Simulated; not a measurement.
# Run report: SrCl$_{2}$, phonon calculation

SrCl$_{2}$ (3 atoms in the cell), computed with DFT, r2SCAN, PAW with the program's default frozen-core files, scalar-relativistic; harmonic phonons by finite displacements, no spin polarisation.

The structure derives from an entry of the Crystallography Open Database. It belongs to a series of runs on one base structure; here: zone-centre phonons by PAW.

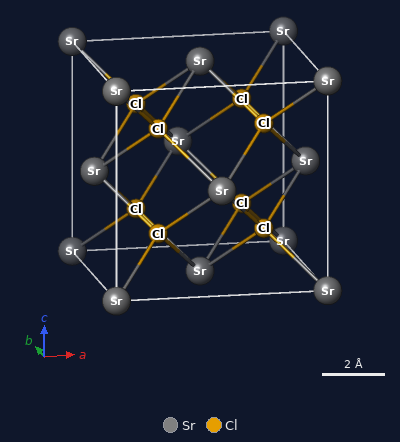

**Figure 1.** The structure (ball-and-stick view of the cell 4 times as large as that of the calculation, set on its symmetry axes, seen slightly off an axis). Near neighbours in the crystal (not all of them lie inside the picture): Sr has 8 Cl at 3.03 Å; Cl has 4 Sr at 3.03 Å.

Input file
```yaml
crystal:
  lattice:
    - [3.4974589987, 3.4974589987, 0.0]
    - [-3.4974589987, 3.4974589987, 0.0]
    - [0.0, 3.4974589987, 3.4974589987]
  atoms:
    - { symbol: Sr, position: [0.0, 0.0, 0.0] }
    - { symbol: Cl, position: [0.25, 0.75, 0.5] }
    - { symbol: Cl, position: [0.75, 0.25, 0.5] }
kpoints:
  mp_grid: { grid: [6, 6, 6] }
scf:
  occupations: { method: fixed }
hamiltonian:
  xc: r2scan
  pseudopotentials: { kind: paw }
phonons:
  supercell: [1, 1, 1]
```

Run on 1 thread of Arm Neoverse V1, 24 GiB of memory available, shared host.

Launch command:
```bash
dft run input.yaml --threads 1 --pin off --max-ram 3072MiB --backend cpu --events-out ev --progress --plain --runs-dir out
```

What the program printed
```
Engine: dft, aarch64-unknown-linux-gnu
Pseudopotentials: kind: paw
Pseudopotential: Sr, paw, valence charge 10, recommended cutoff 500 eV (meta_gga), Sr.paw
Pseudopotential: Cl, paw, valence charge 7, recommended cutoff 500 eV (meta_gga), Cl.paw
Functional definition: r2SCAN
  parameter k0 = 0.174
  parameter k1 = 0.065
  parameter a1 = 4.9479
  exchange = r2scan_x(k0 = k0, k1 = k1, a1 = a1)
  correlation = r2scan_c
Crystal: 3 atoms, lattice volume = 85.563 Å³
Basis set: ecut = 500 eV, 2109 PW (Γ), exchange–correlation on 240×240×240 points (216 copies of the dense FFT grid, shifted against one another)
Bands: 16, of which v1, the nominal top of the filled ones, is band 12 counted from 1 (11 counted from 0)
Symmetry: 48 space group operations
k-points: 16 of 216
Non-local potential: Sr, projectors of the file, l = 0: 3, l = 1: 2, l = 2: 2
Non-local potential: Cl, projectors of the file, l = 0: 2, l = 1: 2, l = 2: 2
PAW form: soft (Blöchl's): semilocal exchange-correlation on the pseudo side does not see the compensation charge
PAW frozen core: Sr, regenerated for the run's functional (the file was generated under x = pbe(κ = 0.804, μ = 0.2195149727645171), c = pbe(β = 0.06672455060314922))
PAW frozen core: Cl, regenerated for the run's functional (the file was generated under x = pbe(κ = 0.804, μ = 0.2195149727645171), c = pbe(β = 0.06672455060314922))
PAW one-centre angular grid: Sr, 302 points (default); XC on 160 Gauss nodes
PAW one-centre angular grid: Cl, 302 points (default); XC on 160 Gauss nodes
Initial density: superposition of atomic densities (neutral atoms: chi_scale 0, normalization atom), corrected by the library's trained network
Initial wavefunctions: pseudopotential atomic-orbital guess
Functional: x = r2scan, c = r2scan; τ floored in thin density (d = 2e-4 eV/Å³)
SCF iter   1: F=—  HF=-5730.670404 eV  |F-HF|=—  |Δ(HF+E_count)|=         —  Δρ=3.98e-3  dr2=7.88e-3  dr2_τ=7.55e-3  ethr=1.77e-3  ⟨swp⟩=6.4  Hψ=1540  notcnv=0  defer=20
preconditioner: auto → none  [insulator: Δε(μ)=5.976 eV  Ē_g=14.944 eV  n_scr=14 (ndim 8)  ℏωp=18.8 eV  f_vac=0.092  ε∞_Penn≈2.6]
SCF iter   2: F=—  HF=-5730.715697 eV  |F-HF|=—  |Δ(HF+E_count)|=   4.53e-2  Δρ=1.95e-3  dr2=1.65e-3  dr2_τ=1.58e-4  ethr=3.28e-5  ⟨swp⟩=3.0  Hψ=651  notcnv=0  defer=30
SCF iter   3: F=—  HF=-5730.715954 eV  |F-HF|=—  |Δ(HF+E_count)|=   2.57e-4  Δρ=5.25e-4  dr2=1.99e-4  dr2_τ=4.77e-5  ethr=6.87e-6  ⟨swp⟩=3.0  Hψ=490  notcnv=0  defer=30
SCF iter   4: F=—  HF=-5730.715914 eV  |F-HF|=—  |Δ(HF+E_count)|=   4.01e-5  Δρ=6.81e-5  dr2=1.64e-6  dr2_τ=6.58e-7  ethr=8.28e-7  ⟨swp⟩=2.0  Hψ=356  notcnv=0  defer=30
SCF iter   5: F=—  HF=-5730.715921 eV  |F-HF|=—  |Δ(HF+E_count)|=   6.87e-6  Δρ=1.86e-5  dr2=1.81e-7  dr2_τ=3.35e-8  ethr=6.84e-9  ⟨swp⟩=2.0  Hψ=448  notcnv=0  defer=6
SCF iter   6: F=—  HF=-5730.715921 eV  |F-HF|=—  |Δ(HF+E_count)|=   2.85e-8  Δρ=2.94e-6  dr2=9.14e-9  dr2_τ=6.04e-9  ethr=7.53e-10  ⟨swp⟩=2.0  Hψ=432  notcnv=0  defer=6
SCF iter   7: F=—  HF=-5730.715921 eV  |F-HF|=—  |Δ(HF+E_count)|=   2.01e-9  Δρ=6.77e-7  dr2=4.54e-10  dr2_τ=2.26e-11  ethr=3.81e-11  ⟨swp⟩=2.4  Hψ=452  notcnv=0  defer=6
SCF iter   8: F=-5730.715921 eV  HF=-5730.715921 eV  |F-HF|=9.09e-13  |Δ(HF+E_count)|=  1.22e-10  Δρ=4.88e-8  dr2=1.14e-12  dr2_τ=4.19e-13  ethr=1.00e-12  ⟨swp⟩=9.8  Hψ=1800  notcnv=0
SCF 1 converged in 8 iterations: F = -5730.715921 eV  dr2 = 1.14e-12
  greatest PAW one-centre occupation: 0.988 electrons in one spin orbital (limit 2), on the Sr atom at site 0 (counted from 0), in its partial waves of l = 0
Initial density: handed on by an earlier stage of this run
Initial wavefunctions: those handed on with the density
iter 1 solved again at ethr=1.00e-12 eV; its pass at ethr=3.10e-3 eV (dr2=1.06e-12 eV) is discarded
SCF iter   1: F=—  HF=-5730.715921 eV  |F-HF|=—  |Δ(HF+E_count)|=         —  Δρ=4.88e-8  dr2=1.14e-12  dr2_τ=4.20e-13  ethr=1.00e-12  ⟨swp⟩=2.1  Hψ=1250  notcnv=0
preconditioner: auto → none  [insulator: Δε(μ)=5.938 eV  Ē_g=14.904 eV  n_scr=14 (ndim 8)  ℏωp=18.8 eV  f_vac=0.093  ε∞_Penn≈2.6]
SCF iter   2: F=-5730.715921 eV  HF=-5730.715921 eV  |F-HF|=1.82e-12  |Δ(HF+E_count)|=  3.64e-12  Δρ=2.18e-8  dr2=1.26e-13  dr2_τ=4.37e-14  ethr=1.00e-12  ⟨swp⟩=4.0  Hψ=792  notcnv=0
SCF 2 converged in 2 iterations: F = -5730.715921 eV  dr2 = 1.26e-13
Symmetry: 8 space group operations
k-points: 30 of 216 (time reversal used)
iter 1 solved again at ethr=4.27e-8 eV; its pass at ethr=3.10e-3 eV (dr2=1.02e-5 eV) is discarded
SCF iter   1: F=—  HF=-5730.715910 eV  |F-HF|=—  |Δ(HF+E_count)|=         —  Δρ=4.33e-5  dr2=2.65e-6  dr2_τ=1.32e-7  ethr=4.27e-8  ⟨swp⟩=3.0  Hψ=2955  notcnv=0  defer=60
SCF iter   2: F=—  HF=-5730.715912 eV  |F-HF|=—  |Δ(HF+E_count)|=   1.79e-6  Δρ=1.62e-5  dr2=1.60e-7  dr2_τ=2.55e-8  ethr=1.10e-8  ⟨swp⟩=2.0  Hψ=660  notcnv=0  defer=54
SCF iter   3: F=—  HF=-5730.715912 eV  |F-HF|=—  |Δ(HF+E_count)|=   9.58e-8  Δρ=6.26e-6  dr2=2.06e-8  dr2_τ=1.83e-9  ethr=6.69e-10  ⟨swp⟩=2.0  Hψ=840  notcnv=0  defer=55
SCF iter   4: F=—  HF=-5730.715912 eV  |F-HF|=—  |Δ(HF+E_count)|=   2.51e-8  Δρ=6.41e-7  dr2=1.86e-10  dr2_τ=5.92e-11  ethr=8.59e-11  ⟨swp⟩=2.9  Hψ=832  notcnv=0  defer=55
SCF iter   5: F=—  HF=-5730.715912 eV  |F-HF|=—  |Δ(HF+E_count)|=  3.71e-10  Δρ=1.27e-7  dr2=6.62e-12  dr2_τ=1.71e-12  ethr=1.00e-12  ⟨swp⟩=2.1  Hψ=756  notcnv=0  defer=55
SCF iter   6: F=-5730.715912 eV  HF=-5730.715912 eV  |F-HF|=9.09e-13  |Δ(HF+E_count)|=  8.19e-12  Δρ=1.96e-8  dr2=1.71e-13  dr2_τ=3.34e-14  ethr=1.00e-12  ⟨swp⟩=6.1  Hψ=2363  notcnv=0
SCF 3 converged in 6 iterations: F = -5730.715912 eV  dr2 = 1.71e-13
Symmetry: 4 space group operations
k-points: 46 of 216 (time reversal used)
iter 1 solved again at ethr=6.47e-9 eV; its pass at ethr=3.10e-3 eV (dr2=1.55e-6 eV) is discarded
SCF iter   1: F=—  HF=-5730.715911 eV  |F-HF|=—  |Δ(HF+E_count)|=         —  Δρ=3.28e-5  dr2=1.31e-6  dr2_τ=6.03e-8  ethr=6.47e-9  ⟨swp⟩=4.3  Hψ=4422  notcnv=0  defer=52
SCF iter   2: F=—  HF=-5730.715912 eV  |F-HF|=—  |Δ(HF+E_count)|=   8.45e-7  Δρ=1.33e-5  dr2=9.86e-8  dr2_τ=1.14e-8  ethr=5.46e-9  ⟨swp⟩=2.0  Hψ=1012  notcnv=0  defer=53
SCF iter   3: F=—  HF=-5730.715912 eV  |F-HF|=—  |Δ(HF+E_count)|=   6.44e-8  Δρ=5.17e-6  dr2=1.36e-8  dr2_τ=1.19e-9  ethr=4.11e-10  ⟨swp⟩=2.0  Hψ=1250  notcnv=0  defer=53
SCF iter   4: F=—  HF=-5730.715912 eV  |F-HF|=—  |Δ(HF+E_count)|=   1.56e-8  Δρ=6.28e-7  dr2=2.40e-10  dr2_τ=3.99e-11  ethr=5.65e-11  ⟨swp⟩=2.1  Hψ=1055  notcnv=0  defer=53
SCF iter   5: F=—  HF=-5730.715912 eV  |F-HF|=—  |Δ(HF+E_count)|=  3.18e-10  Δρ=1.84e-7  dr2=1.65e-11  dr2_τ=1.85e-12  ethr=1.00e-12  ⟨swp⟩=2.0  Hψ=1264  notcnv=0  defer=53
SCF iter   6: F=-5730.715912 eV  HF=-5730.715912 eV  |F-HF|=9.09e-13  |Δ(HF+E_count)|=  2.00e-11  Δρ=2.94e-8  dr2=3.84e-13  dr2_τ=1.19e-13  ethr=1.00e-12  ⟨swp⟩=6.7  Hψ=3626  notcnv=0
SCF 4 converged in 6 iterations: F = -5730.715912 eV  dr2 = 3.84e-13
SCF converged after 2 iterations
Free energy (F): -5730.715921 eV
Harris-Foulkes:  -5730.715921 eV  (|F-HF|=1.82e-12)
Internal energy: -5730.715921 eV  (E = F + TS)
E sigma→0 (E₀):  -5730.715921 eV
Fermi energy:    2.651706 eV
--- Per-component energies (eV) ---
  E_band       = -164.443811
  E_kinetic    = 567.928432
  E_local      = -1184.558158  (includes V_loc(G=0)·N_el)
  E_nonlocal   = 257.761931
  E_hartree    = 326.021131
  E_xc         = -373.229152
  E_vxc        = -448.894431  (∫ρ·V_xc dr)
  E_paw        = -4048.784192  (= ΣΔE_a)
  E_vpaw       = -32.305637  (= ΣTr[D̂ρ^β])
  E_aug_tail   = 0.000071  (compensation charges beyond the density's cutoff)
  E_vtau       = 23.581714  (kinetic-family band-sum trace: ∫τ·v_τ [+ j·A + Jᵃ·Aᵃ] dr)
  E_ewald      = -1275.437134
  E_core_change = -0.418850  (= ΣΔE_core)
  E_smearing   = -0.000000  (= −TS)
  E_closure    = 0.000000  (closes the sum)
  Σ components = -5730.715921   (vs F -5730.715921, Δ=0.00e0)
--- Forces (eV/Å), atoms counted from 1 ---
  atom   1  Sr     0.00000000     0.00000000     0.00000000
  atom   2  Cl     0.00000000    -0.00000000     0.00000000
  atom   3  Cl     0.00000000    -0.00000000    -0.00000000
  max |Σ_I F_I| component: 1.45e-19 eV/Å
--- Band table (eV; the first three rows and the last of 16) ---
  k-point 0: bands = ["-31.2057", "-12.5753", "-12.5753", "-12.5753", "-11.1997", "-10.3410", "0.5333", "0.5333", "0.5333", "2.3092", "2.3092", "2.3092", "8.5899", "9.3517", "9.3517", "12.1860"]
  k-point 1: bands = ["-31.2046", "-12.7010", "-12.5834", "-12.5834", "-10.9777", "-10.4214", "0.5728", "0.5728", "0.9790", "1.5607", "2.3238", "2.3238", "9.2451", "9.5445", "9.6127", "11.5878"]
  k-point 2: bands = ["-31.2024", "-12.8863", "-12.5996", "-12.5996", "-10.5866", "-10.5741", "0.3979", "0.6819", "0.6819", "2.0141", "2.3033", "2.3033", "8.9799", "10.3167", "10.7136", "11.2363"]
  k-point 15: bands = ["-31.2016", "-12.8219", "-12.7491", "-12.6013", "-10.5791", "-10.4814", "0.3566", "0.4935", "1.3493", "1.4670", "2.2570", "2.3348", "9.3695", "10.2398", "10.6999", "10.8360"]
--- Phonons: 2 displaced members + reference (amplitude 0.0025 Å, Σ member SCF iterations 12) ---
  symmetry images taken by strict's conditions (phonons.symmetry_images: auto; settled by no image being taken that strict refuses)
  ASR residual: 2.567e-5 → 0.000e0 eV/Å²; symmetrization residual: 1.698e-5 eV/Å²
  largest component of a force at the reference: 3.5e-19 eV/Å
  ASR residual per site (eV/Å²): 2.57e-5 3.99e-6 3.99e-6
  Γ frequencies (cm⁻¹): 0.00 0.00 0.00 139.44 139.44 139.44 183.11 183.11 183.11
  density of states and harmonic sums: on the 15×15×18 q-mesh, interpolated from the force constants of a 1×1×1 supercell (no non-analytic term)
  largest difference from the sums on the solved wave vectors: F 5.92e-1 eV, S 8.50e-4 and C_V 2.58e-4 eV/K
  zero-point energy: 0.071380 eV/cell   skipped modes (ω ≤ 0): 3   left out of the sums: 8.23e-5 of the cell's modes: C_V's classical limit lies that fraction below 3 k_B per atom; for a crystal, a wire or a layer, F and S can be off by more, and a phonons.interpolated_qmesh denser along its periods is the remedy for the sampling
```

Key numbers

| quantity | value |
| --- | --- |
| outcome | converged |
| space group (tolerance 0.01 Å) | Fm-3m (225) |
| electrons treated | 24 |
| free energy | −5730.7159 eV |
| Fermi energy | 2.652 eV |
| gap on the k-point mesh | 5.94 eV |
| largest force (length of the vector) | under 0.001 eV/Å |
| wall time | 45 s |
| peak memory | 1.2 GiB |
